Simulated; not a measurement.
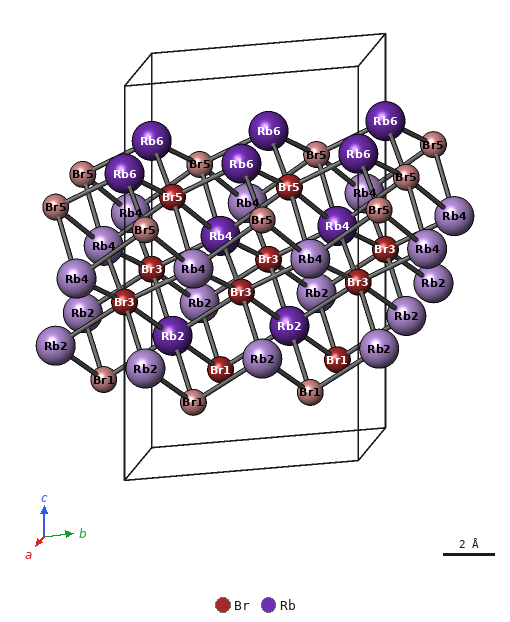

**Figure 1.** The input geometry (ball-and-stick view of the 1 × 2 repeat of the cell, with the vacuum cut short, seen slightly off an axis; neighbours outside the cell are drawn fainter; atoms are numbered from 1 in the order of the input).

# Run report: RbBr, single-point calculation

System: RbBr (slab, 6 atoms in the cell).
Method: DFT LDA, scalar-relativistic, plane waves, PAW, no spin polarisation.

The structure derives from an entry of the Crystallography Open Database. It belongs to a series of runs on one base structure; here: clean surface. Figures and captions count atoms from 1; the log counts them from 0 in places.

The input
```yaml
crystal:
  lattice:
    - [4.84721699, 0.0, 0.0]
    - [-2.42360849, 4.19781305, 0.0]
    - [0.0, 0.0, 29.894340059]
  atoms:
    - { symbol: Br, position: [0.333333333, 0.6666666667, 0.3345114821] }
    - { symbol: Rb, position: [0.6666666663, 0.333333333, 0.4007068893] }
    - { symbol: Br, position: [0.0, 0.0, 0.4669022964] }
    - { symbol: Rb, position: [0.333333333, 0.6666666667, 0.5187842938] }
    - { symbol: Br, position: [0.6666666663, 0.333333333, 0.5918204384] }
    - { symbol: Rb, position: [0.0, 0.0, 0.6439058311] }
basis:
  ecutwfc: 420.0
  fft_grid_basis: typed
kpoints:
  mp_grid: { grid: [15, 15, 1] }
hamiltonian:
  xc: lda
  pseudopotentials: { kind: paw }
scf:
  occupations: { method: gaussian, width: 0.05 }
output:
  forces: true
  eigenvalues: true
  band_densities:
    - { e_range: [-2.0, -1.0] }
    - { e_range: [-1.0, -0.5] }
    - { e_range: [-0.5, -0.25] }
    - { e_range: [-0.25, 0.0] }
    - { e_range: [0.0, 0.25] }
    - { e_range: [0.25, 0.5] }
    - { e_range: [0.5, 1.0] }
    - { e_range: [1.0, 1.5] }
  band_residual_tolerance: 1.0e-05
  write_potential: true
  elf: true
  write_density: true
  volumetric_format: npy
efield:
  axis: 3
  dipole_correction: true
  ramp_width: 0.04
checkpoint:
  read: start.run
  write: ck
  compress: false
  write_wavefunctions: false
  write_every: 100000
```

Machine: 1 thread of Arm Neoverse N1, 98 GiB of memory available, shared host.

Command:
```bash
dft run input.yaml --threads 1 --pin off --max-ram 2211MiB --backend cpu --events-out ev --progress --plain --runs-dir out
```

What the program printed
```
Engine: dft, aarch64-unknown-linux-gnu
Pseudopotentials: kind: paw
Pseudopotential: Br, paw, valence charge 7, recommended cutoff 420 eV (normal), Br.paw
Pseudopotential: Rb, paw, valence charge 9, recommended cutoff 420 eV (normal), Rb.paw
Functional definition: SPW92
  exchange = slater_x
  correlation = pw_c
Crystal: 6 atoms, lattice volume = 608.281 Å³
Basis set: ecut = 420 eV, 11805 PW (Γ)
Bands: 30, of which v1, the nominal top of the filled ones, is band 24 counted from 1 (23 counted from 0)
Symmetry: 6 space group operations
Space group: P3m1 (ITA 156), of the structure as read, at distance tolerance 8.5e-5 Å
k-points: 27 of 225 (time reversal used)
Non-local potential: Br, projectors of the file, l = 0: 2, l = 1: 2, l = 2: 2
Non-local potential: Rb, projectors of the file, l = 0: 3, l = 1: 2, l = 2: 2
PAW form: soft (Blöchl's): semilocal exchange-correlation on the pseudo side does not see the compensation charge
PAW frozen core: Br, regenerated for the run's functional, and the local potential with it (the file was generated under x = pbe(κ = 0.804, μ = 0.2195149727645171), c = pbe(β = 0.06672455060314922))
PAW frozen core: Rb, regenerated for the run's functional, and the local potential with it (the file was generated under x = pbe(κ = 0.804, μ = 0.2195149727645171), c = pbe(β = 0.06672455060314922))
PAW one-centre angular grid: Br, 110 points (default); XC on 64 Gauss nodes
PAW one-centre angular grid: Rb, 110 points (default); XC on 64 Gauss nodes
Initial density: read from a saved state, or passed on in memory by an earlier SCF of this step, an earlier step, the calling program or the single point that the run made first
Stability of the state it starts from, as read at its close in the unpolarized treatment: not read negative (Ritz values of 1 − χ₀K, real part plus size of imaginary part, from 1.1 to 1.2, by its mixing steps under the symmetry group of the SCF that read it)
Initial wavefunctions: pseudopotential atomic-orbital guess
Functional: x = slater, c = lda
iter 1 solved again at ethr=3.24e-4 eV; its pass at ethr=3.10e-3 eV (dr2=1.55e-1 eV) is discarded
SCF iter   1: F=—  HF=-17601.823983 eV  |F-HF|=—  |Δ(HF+E_count)|=         —  Δρ=9.59e-4  dr2=1.51e-1  ethr=3.24e-4  p=0.625 e·Å  D=1.86e-1 V/Å  ΔV_dip=-5.56 eV  dr2_dipole=9.54e-2  V_vac-E_F(+/−)=2.51/8.07 eV  ⟨swp⟩=2.6  Hψ=6780  notcnv=0
efield: sawtooth ramp at fractional position 0.9800 (handed on by an earlier solve), width 0.0400; the density the first Hamiltonian is built on has a dipole p = 0.625 e·Å; the dipole correction subtracts the counter field D = 1.86e-1 V/Å, which shifts the + side's vacuum level by -5.56 eV against the − side's; the planar-averaged density in the ramp window peaks in size at 2.6e-7 e/Å³
preconditioner: auto → LDOS  [metal: Δε(μ)=0.002 eV  Ē_g=9.725 eV  σ=0.050 eV  W_gap=0.03  n_scr=70 (ndim 8)  ℏωp=9.3 eV  f_vac=0.564  D(μ)=7.93/eV (n_scr^D=32)  β→1.0]
SCF iter   2: F=—  HF=-17601.821291 eV  |F-HF|=—  |Δ(HF+E_count)|=   2.69e-3  Δρ=1.51e-4  dr2=2.39e-3  ethr=3.15e-4  p=0.633 e·Å  D=1.88e-1 V/Å  ΔV_dip=-5.63 eV  dr2_dipole=1.51e-3  V_vac-E_F(+/−)=2.45/8.08 eV  ⟨swp⟩=1.0  Hψ=810  notcnv=0
SCF iter   3: F=—  HF=-17601.821272 eV  |F-HF|=—  |Δ(HF+E_count)|=   1.91e-5  Δρ=7.64e-5  dr2=6.29e-4  ethr=4.99e-6  p=0.635 e·Å  D=1.89e-1 V/Å  ΔV_dip=-5.64 eV  dr2_dipole=3.83e-4  V_vac-E_F(+/−)=2.43/8.08 eV  ⟨swp⟩=1.7  Hψ=1037  notcnv=0
SCF iter   4: F=—  HF=-17601.821263 eV  |F-HF|=—  |Δ(HF+E_count)|=   9.42e-6  Δρ=3.23e-5  dr2=1.11e-4  ethr=1.31e-6  p=0.635 e·Å  D=1.89e-1 V/Å  ΔV_dip=-5.65 eV  dr2_dipole=6.93e-5  V_vac-E_F(+/−)=2.43/8.08 eV  ⟨swp⟩=1.1  Hψ=814  notcnv=0
SCF iter   5: F=—  HF=-17601.821266 eV  |F-HF|=—  |Δ(HF+E_count)|=   3.36e-6  Δρ=1.06e-5  dr2=8.69e-6  ethr=2.31e-7  p=0.635 e·Å  D=1.89e-1 V/Å  ΔV_dip=-5.65 eV  dr2_dipole=5.21e-6  V_vac-E_F(+/−)=2.43/8.08 eV  ⟨swp⟩=1.2  Hψ=817  notcnv=0
SCF iter   6: F=—  HF=-17601.821061 eV  |F-HF|=—  |Δ(HF+E_count)|=   2.05e-4  Δρ=1.88e-6  dr2=4.93e-8  ethr=2.08e-10  p=0.635 e·Å  D=1.89e-1 V/Å  ΔV_dip=-5.65 eV  dr2_dipole=5.84e-9  V_vac-E_F(+/−)=2.43/8.08 eV  ⟨swp⟩=24.1  Hψ=10264  notcnv=0
SCF iter   7: F=-17601.821061 eV  HF=-17601.821061 eV  |F-HF|=8.06e-8  |Δ(HF+E_count)|=   1.63e-8  Δρ=8.25e-7  dr2=5.76e-8  ethr=1.03e-10  p=0.635 e·Å  D=1.89e-1 V/Å  ΔV_dip=-5.65 eV  dr2_dipole=2.99e-8  V_vac-E_F(+/−)=2.43/8.08 eV  ⟨swp⟩=13.1  Hψ=7121  notcnv=0
SCF 1 converged in 7 iterations: F = -17601.821061 eV  dr2 = 5.76e-8
  greatest PAW one-centre occupation: 0.974 electrons in one spin orbital (limit 2), on the Rb atom at site 5 (counted from 0), in its partial waves of l = 0
```

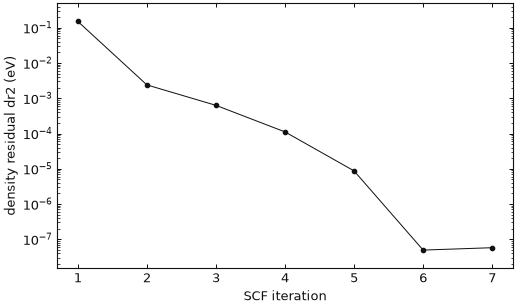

**Figure 2.** Convergence of the self-consistent field: density residual dr2 against the SCF iteration. The residual falls almost steadily, with no more than small rises.

```
WARN: The output density's exchange-correlation potential varies sharply where the density is thin. Do not read a vacuum level from v_tot or v_xc, or from such a field of the output density. On a cell that repeats whose density bears no net charge and no dipole along the vacuum's axis use v_es (v_loc + v_h of the components); under efield.dipole_correction with no amplitude use v_es + v_field, which holds any external_charges[].barrier, or the levels of the report's work_function block, which leave it out; under a non-zero efield.amplitude the vacuum is tilted and has no level; on a cell that repeats and bears such a dipole with no correction it is tilted too, and efield.dipole_correction with no amplitude gives each side of its ramp a level where efield: is served; in a cell that repeats whose density bears a net charge (total_charge, or a fill off its count) it is curved and has none; of a slab under crystal.periodic whose density bears no net charge use v_es, which has a level on each side, short of where the two are joined; of another it falls or rises all the way out and has none; of a slab beside external_charges read slab_vacuum_level instead, which it has where they leave it neutral. The grid or the basis barely resolves most such structure, and the values can differ between equally converged runs; as a rule a tighter scf.convergence.dr2_threshold does not remove it. Where the density itself ripples (under the LDA too) a higher basis.ecutwfc lessens it. The files hold the spikes' plane waves up to the density's cutoff. Files: v_tot_of_output_density and the like, and their columns of v_z.tsv (output.write_potential); v_xc_of_output_density and the like, and their columns of v_comp_z.tsv (output.write_potential_components). Measured: with its Gaussian average of σ = 0.25 Å subtracted twice, the exchange-correlation potential is over 0.1 eV at 727 of the grid points where the equally averaged density (valence and model cores) is under 1e-3 e/Å³, and 0.465 eV at the most among them, at an averaged density of 6.1e-5 e/Å³. The input density's (outcome.potential() and, of a run that writes arrays, v_tot and v_xc) is over 0.1 eV, so measured, at 725 points of its own thin density, 0.466 eV at the most. See output.write_potential in the manual, Limitations
SCF converged after 7 iterations
Free energy (F): -17601.821061 eV
Harris-Foulkes:  -17601.821061 eV  (|F-HF|=8.06e-8)
Internal energy: -17601.810275 eV  (E = F + TS)
E sigma→0 (E₀):  -17601.815668 eV
Entropy (-TS):   -0.010786 eV (-1.798 meV/atom)
Fermi energy:    -1.794474 eV
Dipole field:    D = 0.188902 V/Å  (p = 0.635007 e·Å, saw-weighted, corrected)
Work function:   Φ+ = 2.4275 eV   Φ− = 8.0746 eV
Levels:          The Fermi level and band energies are counted from a zero that moves with the ramp; work functions are not
--- Per-component energies (eV) ---
  E_band       = -580.140734
  E_kinetic    = 982.134755
  E_local      = -22649.855287  (includes V_loc(G=0)·N_el)
  E_nonlocal   = 747.719556
  E_hartree    = 10609.561796
  E_xc         = -1171.318935
  E_vxc        = -724.284696  (∫ρ·V_xc dr)
  E_paw        = -14052.910000  (= ΣΔE_a)
  E_vpaw       = -156.103173  (= ΣTr[D̂ρ^β])
  E_aug_tail   = -0.000005  (compensation charges beyond the density's cutoff)
  E_efield     = 0.059977  (sawtooth field / dipole correction)
  E_vefield    = 1.118288  (∫n·V_field dr)
  E_ewald      = 7931.364556
  E_core_change = 1.433311  (= ΣΔE_core)
  E_smearing   = -0.010786  (= −TS)
  E_closure    = -0.000000  (closes the sum)
  Σ components = -17601.821061   (vs F -17601.821061, Δ=0.00e0)
--- Forces (eV/Å), atoms counted from 1 ---
  atom   1  Br     0.00000000    -0.00000000     0.66797248
  atom   2  Rb    -0.00000000     0.00000000    -0.84300598
  atom   3  Br    -0.00000000    -0.00000000     0.18130953
  atom   4  Rb    -0.00000000    -0.00000000    -0.01056480
  atom   5  Br     0.00000000     0.00000000     0.01086988
  atom   6  Rb     0.00000000    -0.00000000    -0.00689882
  max |Σ_I F_I| component: 3.18e-4 eV/Å
--- Band table (eV; the first three rows and the last of 27) ---
  k-point 0: bands = ["-30.5105", "-28.9186", "-27.2172", "-17.9403", "-16.4968", "-14.5965", "-14.5965", "-14.5677", "-14.0025", "-13.0250", "-13.0250", "-13.0048", "-11.2986", "-11.2986", "-11.2778", "-6.2812", "-5.9157", "-5.9157", "-4.7129", "-4.4746", "-4.4746", "-2.2157", "-2.0795", "-1.7684", "-1.7684", "-0.4363", "0.5564", "1.1909", "1.4393", "1.7669"]
  k-point 1: bands = ["-30.5102", "-28.9183", "-27.2170", "-17.9406", "-16.4973", "-14.6109", "-14.5983", "-14.5568", "-14.0013", "-13.0384", "-13.0271", "-12.9961", "-11.3016", "-11.3003", "-11.2806", "-6.2681", "-5.9398", "-5.9156", "-4.6991", "-4.4952", "-4.4744", "-2.1691", "-2.0668", "-1.7955", "-1.7727", "-0.3806", "0.5876", "1.1789", "1.4503", "1.6679"]
  k-point 2: bands = ["-30.5094", "-28.9173", "-27.2162", "-17.9414", "-16.4987", "-14.6336", "-14.6033", "-14.5441", "-13.9982", "-13.0606", "-13.0329", "-12.9870", "-11.3112", "-11.3051", "-11.2877", "-6.2321", "-6.0033", "-5.9153", "-4.6648", "-4.5467", "-4.4739", "-2.0821", "-1.9900", "-1.8676", "-1.7847", "-0.2223", "0.6772", "1.0851", "1.4499", "1.6383"]
  k-point 26: bands = ["-30.5028", "-28.9100", "-27.2100", "-17.9476", "-16.5092", "-14.7012", "-14.6563", "-14.5452", "-13.9725", "-13.1264", "-13.1202", "-12.9850", "-11.3706", "-11.3577", "-11.3416", "-6.1699", "-6.1530", "-5.9300", "-4.6838", "-4.6646", "-4.4350", "-2.1476", "-2.0915", "-1.9199", "-0.1963", "0.2396", "0.7753", "1.5007", "1.5859", "2.2189"]
--- Band densities, each state counted as filled ---
  window                                       electrons  max residual (eV)  cut levels
  e_range: [-2, -1]                             0.000000                  -           0
  e_range: [-1, -0.5]                           0.000000                  -           0
  e_range: [-0.5, -0.25]                        1.973333             2.3e-9           0
  e_range: [-0.25, 0]                           4.124444             4.1e-9           0
  e_range: [0, 0.25]                            0.391111             3.9e-6           0
  e_range: [0.25, 0.5]                          0.266667             1.2e-6           0
  e_range: [0.5, 1]                             0.480000             1.6e-6           0
  e_range: [1, 1.5]                             0.702222             2.9e-6           0
```

File band_densities.tsv
```
# window	n_electrons	max_residual_ev	n_cut_levels
# fermi_ev = -1.794474
# range_zeros_ev = -1.794474
# range_zeros_ev: from where a range's energies are measured, in spin up and in spin down where the run solves two channels
e_range_-2_-1	0.000000	-	0
e_range_-1_-0.5	0.000000	-	0
e_range_-0.5_-0.25	1.973333	2.293e-9	0
e_range_-0.25_0	4.124444	4.069e-9	0
e_range_0_0.25	0.391111	3.867e-6	0
e_range_0.25_0.5	0.266667	1.229e-6	0
e_range_0.5_1	0.480000	1.631e-6	0
e_range_1_1.5	0.702222	2.885e-6	0
```

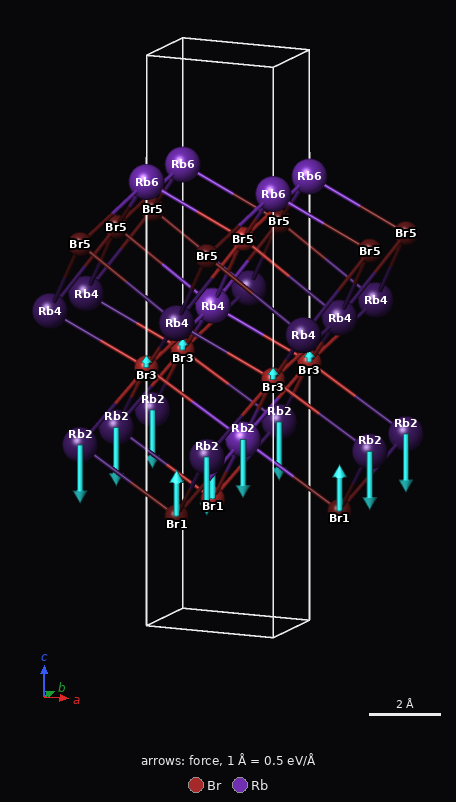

**Figure 3.** Forces on the atoms as teal arrows (ball-and-stick view of the cell of the calculation, with the vacuum cut short, seen slightly off an axis; neighbours outside the cell are drawn fainter; atoms are numbered from 1 in the order of the input); the smallest are left out. The largest act on Rb2 (0.84 eV/Å); Br1 (0.67 eV/Å). The geometry is not a stationary point of this energy.

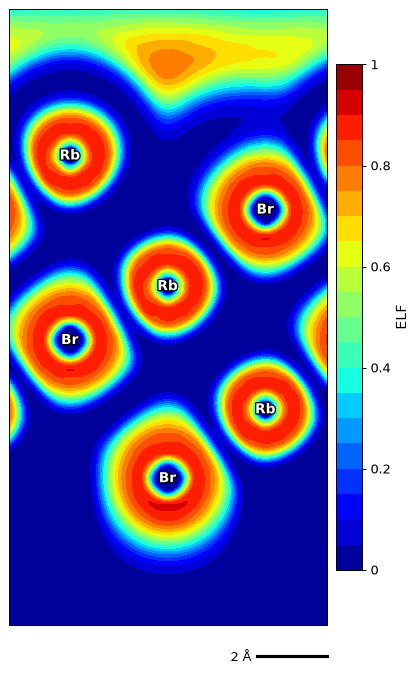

**Figure 4.** ELF on the (110) plane of the calculation cell, a cut from vacuum to vacuum. Rb–Br (3.20 Å): the ELF peaks at about 0.90 in the valence shell of Br, 0.8 Å from its nucleus, and drops to about 0.05 between the two atoms (a polar contact without a shared pair, in a metal). Rb–Br (3.43 Å): the ELF is about 0.10 at the midpoint (a polar contact without a shared pair, in a metal). Rb–Br (3.55 Å): the ELF is about 0.05 at the midpoint (a polar contact without a shared pair, in a metal). The strong features right at Rb lie inside the PAW spheres (semicore, d or f shells) and say nothing about bonding. In a PAW calculation such maps are meaningful between the atoms, not at the nuclei.

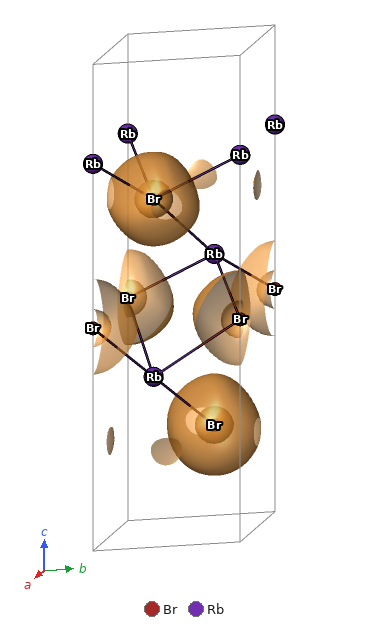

**Figure 5.** Isosurface of the ELF at 0.65 (orange), seen slightly off an axis. Only the valence region is drawn (cores and ρ < 0.01 e/Å³ removed). Sticks mark near contacts. Counts are for one cell; the picture repeats the cell along the surface.  Values along the shortest contacts: Rb–Br (3.20 Å): the ELF peaks at about 0.90 in the valence shell of Br, 0.8 Å from its nucleus, and drops to about 0.05 between the two atoms (a polar contact without a shared pair, in a metal). Rb–Br (3.43 Å): the ELF is about 0.05 at the midpoint (a polar contact without a shared pair, in a metal).

Key numbers

| quantity | value |
| --- | --- |
| outcome | converged |
| electrons treated | 48 |
| free energy | −17601.8211 eV |
| work function, top face | 2.43 eV |
| work function, bottom face | 8.07 eV |
| Fermi energy | −1.794 eV |
| gap on the k-point mesh | none (metallic) |
| work function (upper face) | 2.43 eV |
| largest force (length of the vector) | 0.843 eV/Å |
| wall time | 2.4 min |
| peak memory | 0.71 GiB |

Notes

Notes on the run: the exchange-correlation potential is rough where the density is thin.
